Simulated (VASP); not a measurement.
# A vacancy on the Co site in a supercell of CoSn

Wanted: what a vacancy on the Co site costs in CoSn and how the lattice relaxes round it. The start is a computed cell from the Materials Project.

Calculated with VASP 6.6.1; PBE, spin-polarised from a ferromagnetic start; plane waves and PAW (Sn, Co), in the first sound run; inputs show where later runs differ.

## Step 1: The host crystal

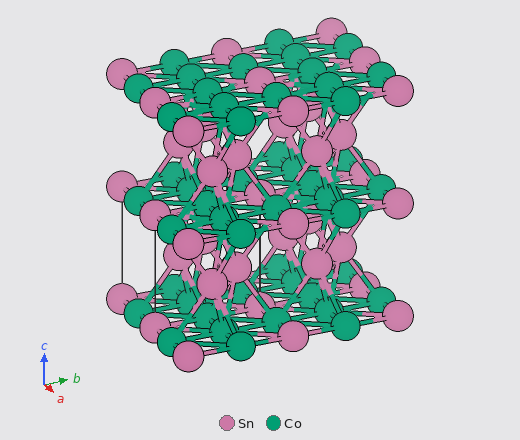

The starting structure, seen slightly off an axis (tin pink, cobalt teal). 2×2×2 cells are drawn. Some periodic images of atoms are drawn too.

As a file:

```xyz
6
Lattice="5.2460 0.0000 0.0000 -2.6230 4.5432 0.0000 0.0000 0.0000 4.1876" Properties=species:S:1:pos:R:3 pbc="T T T"
Sn    0.0000    0.0000    0.0000
Sn    0.0000    3.0288    2.0938
Sn    2.6230    1.5144    2.0938
Co    2.6230    0.0000    0.0000
Co    1.3115    2.2716    0.0000
Co   -1.3115    2.2716    0.0000
```

## Step 2: Relaxing the host crystal

The later steps need the crystal at this functional's own lattice; a raised cutoff keeps the stress reliable while the cell changes.

INCAR reads:

```
SYSTEM = CoSn
PREC = Accurate
ENCUT = 350
EDIFF = 1E-06
NELM = 120
ISMEAR = 1
SIGMA = 0.15
LREAL = .FALSE.
ALGO = Normal
GGA = PE
NBANDS = 32
ISPIN = 2
MAGMOM = 0 0 0 2 2 2
LASPH = .TRUE.
LMAXMIX = 4
LORBIT = 11
LWAVE = .FALSE.
LCHARG = .FALSE.
KPAR = 4
IBRION = 2
NSW = 40
ISIF = 3
EDIFFG = -0.02
POTIM = 0.4
```

POSCAR reads:

```
CoSn
1.0
    5.2460399276      0.0000000000      0.0000000000
   -2.6230199638      4.5432038466      0.0000000000
    0.0000000000      0.0000000000      4.1875903000
Sn Co
3 3
Direct
    0.0000000000      0.0000000000      0.0000000000
    0.3333333333      0.6666666667      0.5000000000
    0.6666666667      0.3333333333      0.5000000000
    0.5000000000      0.0000000000      0.0000000000
    0.5000000000      0.5000000000      0.0000000000
    0.0000000000      0.5000000000      0.0000000000
```

KPOINTS reads:

```
Automatic mesh
0
Gamma
5 5 6
0 0 0
```

The projector-augmented-wave data sets are Sn and Co (PBE family, release 64).

The run is started by

```bash
$ mpirun -np 4 vasp_std
```

The program printed:

```text
[banner, memory and clock lines left out]
running    4 mpi-ranks, on    1 nodes
 distrk:  each k-point on    1 cores,    4 groups
 distr:  one band on    1 cores,    1 groups

 POSCAR found type information on POSCAR SnCo
 POSCAR found :  2 types and       6 ions
 LDA part: xc-table for (Slater+PW92), standard interpolation
 POSCAR, INCAR and KPOINTS ok, starting setup
 FFT: planning ... GRIDC
 FFT: planning ... GRID_SOFT
 FFT: planning ... GRID
 WAVECAR not read
 entering main loop
       N       E                     dE             d eps       ncg     rms          rms(c)
DAV:   1     0.199138611106E+03    0.19914E+03   -0.12196E+04  2560   0.900E+02
DAV:   2    -0.243057152218E+02   -0.22344E+03   -0.21029E+03  2640   0.240E+02
DAV:   3    -0.348732219569E+02   -0.10568E+02   -0.10240E+02  3152   0.650E+01
DAV:   4    -0.350345741089E+02   -0.16135E+00   -0.16117E+00  2912   0.800E+00
DAV:   5    -0.350398941730E+02   -0.53201E-02   -0.53199E-02  3896   0.126E+00    0.168E+01
DAV:   6    -0.387879478121E+02   -0.37481E+01   -0.28704E+01  2928   0.723E+01    0.201E+01
DAV:   7    -0.333272669979E+02    0.54607E+01   -0.17270E+01  3064   0.524E+01    0.590E+00
DAV:   8    -0.332219097327E+02    0.10536E+00   -0.15991E+00  3120   0.761E+00    0.259E+00
DAV:   9    -0.332091458257E+02    0.12764E-01   -0.14147E-01  3176   0.398E+00    0.103E+00
DAV:  10    -0.332067370252E+02    0.24088E-02   -0.11397E-02  3424   0.770E-01    0.368E-01
DAV:  11    -0.332056976551E+02    0.10394E-02   -0.23228E-03  3168   0.372E-01    0.129E-01
DAV:  12    -0.332056890579E+02    0.85972E-05   -0.31957E-04  3016   0.135E-01    0.539E-02
DAV:  13    -0.332057264726E+02   -0.37415E-04   -0.97812E-05  3304   0.717E-02    0.266E-02
DAV:  14    -0.332057368135E+02   -0.10341E-04   -0.18680E-05  3320   0.304E-02    0.133E-02
DAV:  15    -0.332057392018E+02   -0.23884E-05   -0.85990E-06  3088   0.246E-02    0.627E-03
DAV:  16    -0.332057394734E+02   -0.27157E-06   -0.23634E-06  2280   0.120E-02
   1 F= -.33205739E+02 E0= -.33207507E+02  d E =-.332057E+02  mag=    -0.0031
 curvature:   0.00 expect dE= 0.000E+00 dE for cont linesearch  0.000E+00
 trial: gam= 0.00000 g(F)=  0.583E-47 g(S)=  0.908E-01 ort = 0.000E+00 (trialstep = 0.100E+01)
 search vector abs. value=  0.908E-01
 bond charge predicted
       N       E                     dE             d eps       ncg     rms          rms(c)
DAV:   1    -0.342483128169E+02   -0.10426E+01   -0.96405E+00  2816   0.363E+01    0.903E+00
DAV:   2    -0.372365301501E+02   -0.29882E+01   -0.28598E+01  2976   0.571E+01    0.160E+01
DAV:   3    -0.332479043744E+02    0.39886E+01   -0.99723E+00  2976   0.385E+01    0.174E+00
DAV:   4    -0.332442808318E+02    0.36235E-02   -0.25413E-01  2608   0.311E+00    0.119E+00
DAV:   5    -0.332235308275E+02    0.20750E-01   -0.17829E-02  3656   0.150E+00    0.197E-01
DAV:   6    -0.332229746543E+02    0.55617E-03   -0.21705E-03  2840   0.298E-01    0.559E-02
DAV:   7    -0.332229869767E+02   -0.12322E-04   -0.16617E-04  3080   0.117E-01    0.268E-02
DAV:   8    -0.332229969643E+02   -0.99876E-05   -0.11253E-05  3592   0.233E-02    0.131E-02
DAV:   9    -0.332229972906E+02   -0.32628E-06   -0.50899E-06  2952   0.282E-02
   2 F= -.33222997E+02 E0= -.33225120E+02  d E =-.172578E-01  mag=    -0.0001
 trial-energy change:   -0.017258  1 .order   -0.019377   -0.090755    0.052001
 step:   0.6146(harm=  0.6357)  dis= 0.00000  next Energy=   -33.233138 (dE=-0.274E-01)
 bond charge predicted
       N       E                     dE             d eps       ncg     rms          rms(c)
DAV:   1    -0.333886237500E+02   -0.16563E+00   -0.14211E+00  2832   0.137E+01    0.362E+00
DAV:   2    -0.338778621613E+02   -0.48924E+00   -0.29389E+00  2976   0.228E+01    0.622E+00
DAV:   3    -0.332352817235E+02    0.64258E+00   -0.14764E+00  2928   0.168E+01    0.499E-01
DAV:   4    -0.332354305632E+02   -0.14884E-03   -0.47367E-02  2640   0.905E-01    0.414E-01
DAV:   5    -0.332332206271E+02    0.22099E-02   -0.36327E-03  3360   0.731E-01    0.631E-02
DAV:   6    -0.332331957211E+02    0.24906E-04   -0.25162E-04  2808   0.127E-01    0.338E-02
DAV:   7    -0.332331899914E+02    0.57298E-05   -0.15565E-05  3888   0.286E-02    0.971E-03
DAV:   8    -0.332331899646E+02    0.26789E-07   -0.24748E-06  2528   0.104E-02
   3 F= -.33233190E+02 E0= -.33235178E+02  d E =-.274505E-01  mag=    -0.0000
 curvature:  -0.32 expect dE=-0.170E-04 dE for cont linesearch -0.165E-04
 trial: gam=-0.02334 g(F)=  0.660E-46 g(S)=  0.537E-04 ort = 0.217E-02 (trialstep = 0.923E+00)
 search vector abs. value=  0.175E-05
 reached required accuracy - stopping structural energy minimisation
```

Elapsed: 25 s, on 4 MPI ranks of AMD EPYC 9R45, shared host; peak memory 0.85 GiB.

Lines that name or quote the potential files are left out of all logs, and their timing lines are given in words.

OUTCAR, selected parts (step 2):

```text
ion  position               nearest neighbor table
   1  0.000  0.000  0.000-   4 2.62   4 2.62   6 2.62   6 2.62   5 2.62   5 2.62   3 3.68   3 3.68
                             2 3.68   2 3.68   2 3.68   3 3.68   2 3.68   3 3.68   2 3.68   3 3.68
   2  0.333  0.667  0.500-   6 2.58   6 2.58   4 2.58   4 2.58   5 2.58   5 2.58   3 3.03   3 3.03
                             3 3.03   1 3.68   1 3.68   1 3.68   1 3.68   1 3.68   1 3.68
   3  0.667  0.333  0.500-   6 2.58   6 2.58   4 2.58   4 2.58   5 2.58   5 2.58   2 3.03   2 3.03
                             2 3.03   1 3.68   1 3.68   1 3.68   1 3.68   1 3.68   1 3.68
   4  0.500  0.000  0.000-   2 2.58   3 2.58   2 2.58   3 2.58   1 2.62   1 2.62   6 2.62   5 2.62
                             5 2.62   6 2.62
   5  0.500  0.500  0.000-   2 2.58   3 2.58   2 2.58   3 2.58   6 2.62   6 2.62   1 2.62   4 2.62
                             4 2.62   1 2.62
   6  0.000  0.500  0.000-   2 2.58   3 2.58   2 2.58   3 2.58   5 2.62   5 2.62   1 2.62   1 2.62
                             4 2.62   4 2.62

  LATTYP: Found a hexagonal cell.
 ALAT       =     5.2460399276
 C/A-ratio  =     0.7982383584

 Subroutine GETGRP returns: Found 24 space group operations
 (whereof 24 operations were pure point group operations)

The static configuration has the point symmetry D_6h.

 Found     20 irreducible k-points:

   k-points           NKPTS =     20   k-points in BZ     NKDIM =     20   number of bands    NBANDS=     32

   dimension x,y,z NGX =    32 NGY =   32 NGZ =   28
   dimension x,y,z NGXF=    64 NGYF=   64 NGZF=   56

   ENCUT  =  350.0 eV  25.72 Ry    5.07 a.u.   8.00  8.00  6.39*2*pi/ulx,y,z

   NELECT =      39.0000    total number of electrons

 k-points in reciprocal lattice and weights: Automatic mesh
   0.00000000  0.00000000  0.00000000       0.007
   0.20000000  0.00000000  0.00000000       0.040
   0.40000000  0.00000000  0.00000000       0.040
   0.20000000  0.20000000  0.00000000       0.040
   0.40000000  0.20000000  0.00000000       0.040
   0.00000000  0.00000000  0.16666667       0.013
   0.20000000  0.00000000  0.16666667       0.080
   0.40000000  0.00000000  0.16666667       0.080
   0.20000000  0.20000000  0.16666667       0.080
[...]
0.20000000  0.20000000  0.50000000       0.040
   0.40000000  0.20000000  0.50000000       0.040

 average (electrostatic) potential at core
       1 -41.4846       2 -41.3129       3 -41.3129       4 -80.2950       5 -80.2950
       6 -80.2950

 E-fermi :   7.6519

 spin component 1
 k-point     1 :       0.0000    0.0000    0.0000
  band No.  band energies     occupation
    ...
     15       7.2317      1.00027
     16       7.2624      1.00074
     17       7.2624      1.00074
     18       7.2901      1.00170
     19       7.2901      1.00170
     20       8.2060     -0.00000
     21       8.2807     -0.00000
     22       9.0477     -0.00000
     23       9.0477     -0.00000
     24      10.6083     -0.00000
    ...

 k-point     2 :       0.2000    0.0000    0.0000
  band No.  band energies     occupation
    ...
     15       7.1271      1.00000
     16       7.2355      1.00031
     17       7.2791      1.00123
     18       7.3702      1.01160
     19       7.5532      0.94451
     20       8.2399     -0.00000
     21       8.7024     -0.00000
     22       9.2615     -0.00000
     23       9.6149     -0.00000
     24      10.9461      0.00000
    ...

 k-point     3 :       0.4000    0.0000    0.0000
  band No.  band energies     occupation
    ...
     14       6.4549      1.00000
     15       6.8528      1.00000
     16       7.0928      1.00000
     17       7.2760      1.00112
     18       7.3246      1.00425
     19       8.3489     -0.00000
     20       8.3905     -0.00000
     21       9.1757     -0.00000
     22       9.9146     -0.00000
     23      10.3662     -0.00000
    ...

 k-point     4 :       0.2000    0.2000    0.0000
  band No.  band energies     occupation
    ...
     14       6.3854      1.00000
     15       6.9868      1.00000
     16       7.0866      1.00000
     17       7.1982      1.00008
     18       7.4332      1.02945
     19       8.1275     -0.00003
     20       8.3521     -0.00000
     21       8.7184     -0.00000
     22      10.1458     -0.00000
     23      10.7078      0.00000
    ...

 k-point     5 :       0.4000    0.2000    0.0000
  band No.  band energies     occupation
    ...
     14       6.6095      1.00000
     15       6.7719      1.00000
     16       6.8641      1.00000
     17       7.1603      1.00002
     18       7.4640      1.03534
     19       8.5130     -0.00000
     20       9.0069     -0.00000
     21       9.0217     -0.00000
     22       9.6039     -0.00000
     23       9.6540     -0.00000
    ...

 k-point     6 :       0.0000    0.0000    0.1667
  band No.  band energies     occupation
    ...
     15       7.2185      1.00017
     16       7.2644      1.00079
     17       7.2644      1.00079
     18       7.2677      1.00087
     19       7.2677      1.00087
     20       8.2063     -0.00000
     21       8.2589     -0.00000
     22       8.6827     -0.00000
     23       8.6827     -0.00000
     24      10.4459     -0.00000
    ...

  Total        0.0587600      0.0587600      0.0380288      0.0000000      0.0000000      0.0000000
  in kB        0.9194144      0.9194144      0.5950350      0.0000000      0.0000000      0.0000000
  external PRESSURE =       0.8112879 kB  Pullay stress =       0.0000000 kB

  energy-cutoff  :      350.00
  volume of cell :      102.40
      direct lattice vectors                 reciprocal lattice vectors
     5.291217977  0.000000000  0.000000000     0.188992403  0.109114815 -0.000000000
    -2.645608989  4.582329185 -0.000000000     0.000000000  0.218229629 -0.000000000
    -0.000000000  0.000000000  4.223174699    -0.000000000 -0.000000000  0.236788689

 POSITION                                       TOTAL-FORCE (eV/Angst)
 -----------------------------------------------------------------------------------
     -2.64561      4.58233     -0.00000        -0.000000      0.000000      0.000000
     -0.00000      3.05489      2.11159        -0.000000      0.000000     -0.000000
      2.64561      1.52744      2.11159         0.000000     -0.000000      0.000000
     -0.00000      4.58233      0.00000        -0.000000     -0.000000      0.000000
      1.32280      2.29116      0.00000        -0.000000     -0.000000      0.000000
     -1.32280      2.29116     -0.00000        -0.000000      0.000000      0.000000
 -----------------------------------------------------------------------------------
    total drift:                               -0.000000      0.000000     -0.000000

  FREE ENERGIE OF THE ION-ELECTRON SYSTEM (eV)
  ---------------------------------------------------
  free  energy   TOTEN  =       -33.2331899646 eV

  energy  without entropy=      -33.2391545808  energy(sigma->0) =      -33.23517817

 reached required accuracy - stopping structural energy minimisation

 total charge
# of ion       s       p       d       tot
------------------------------------------
    1        1.394   1.601   0.219   3.214
    2        1.363   1.825   0.271   3.460
    3        1.363   1.825   0.271   3.460
    4        0.396   0.450   7.454   8.300
    5        0.396   0.450   7.454   8.300
    6        0.396   0.450   7.454   8.300
--------------------------------------------------
tot          5.308   6.600  23.125  35.032

 magnetization (x)
# of ion       s       p       d       tot
------------------------------------------
    1       -0.000   0.000   0.000   0.000
    2        0.000  -0.000  -0.000   0.000
    3        0.000  -0.000  -0.000   0.000
    4       -0.000  -0.000  -0.000  -0.000
    5       -0.000  -0.000  -0.000  -0.000
    6       -0.000  -0.000  -0.000  -0.000
--------------------------------------------------
tot         -0.000   0.000  -0.000  -0.000

[... 6 further parts left out ...]
```

The moments of the start collapse, so the state is non-magnetic; other starts or orders were not tried. The k-mesh is coarse for a metal. The data set Sn keeps the semicore shell frozen, which is cheaper and a little less accurate. The run keeps the 24 symmetry operations of its start, so it cannot find a distortion of lower symmetry.

The steps of the relaxation:

```csv
step,energy less that of the first step (eV),largest force (eV/Å),pressure (GPa),volume (Å³)
1,0.0000,0.0000,3.48,99.81
2,-0.0173,0.0000,-1.91,104.04
3,-0.0275,0.0000,0.08,102.40
```

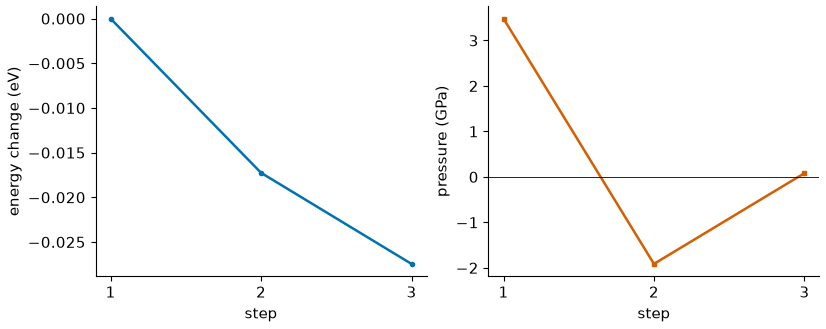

Energy and pressure along the relaxation.

```csv
"conventional cell, symmetrised",before,after,change
a (Å),5.246,5.291,+0.9 %
b (Å),5.246,5.291,+0.9 %
c (Å),4.188,4.223,+0.8 %
volume (Å³/atom),16.63,17.07,+2.6 %
```

The relaxed structure:

```cif
data_structure
_symmetry_space_group_name_H-M 'P 1'
_symmetry_Int_Tables_number 1
_cell_length_a 5.2912
_cell_length_b 5.2912
_cell_length_c 4.2232
_cell_angle_alpha 90.000
_cell_angle_beta 90.000
_cell_angle_gamma 120.000
_cell_volume 102.40
loop_
_atom_site_label
_atom_site_type_symbol
_atom_site_fract_x
_atom_site_fract_y
_atom_site_fract_z
_atom_site_occupancy
Sn1 Sn 0.00000 0.00000 0.00000 1
Sn2 Sn 0.33333 0.66667 0.50000 1
Sn3 Sn 0.66667 0.33333 0.50000 1
Co4 Co 0.50000 0.00000 0.00000 1
Co5 Co 0.50000 0.50000 0.00000 1
Co6 Co 0.00000 0.50000 0.00000 1
```

Numbers from this step:

```
electronic cycles       : 33
electrons               : 39
free energy (TOTEN)     : -33.23 eV
energy at zero smearing : -33.24 eV
Fermi energy            : 7.652 eV
metallic                : yes
```

The spin moment in the PAW sphere vanishes on all atoms.

The run ended after 3 ionic steps, 0.027 eV below its first step, once forces and stress met EDIFFG = -0.02.

(Continued in part 2 of 6.)

[Lines on the potential files, build, host, timing and source positions are cut from VASP's logs without a mark.]

[Logs are printed without paths, hosts, clocks, repeated set-up lines and the standing remarks that a program may print on its own settings, such as how far it seeks lower states.]

[Hosts, paths, dates, database ids (printed as entryN), source tags and the programs' standing remarks are cut or masked in the printed files.]

[Runs that stopped without an error message from VASP are left out.]

[In band tables of VASP the shares of atoms and orbitals are scaled to a sum of 1 inside the atoms' spheres.]
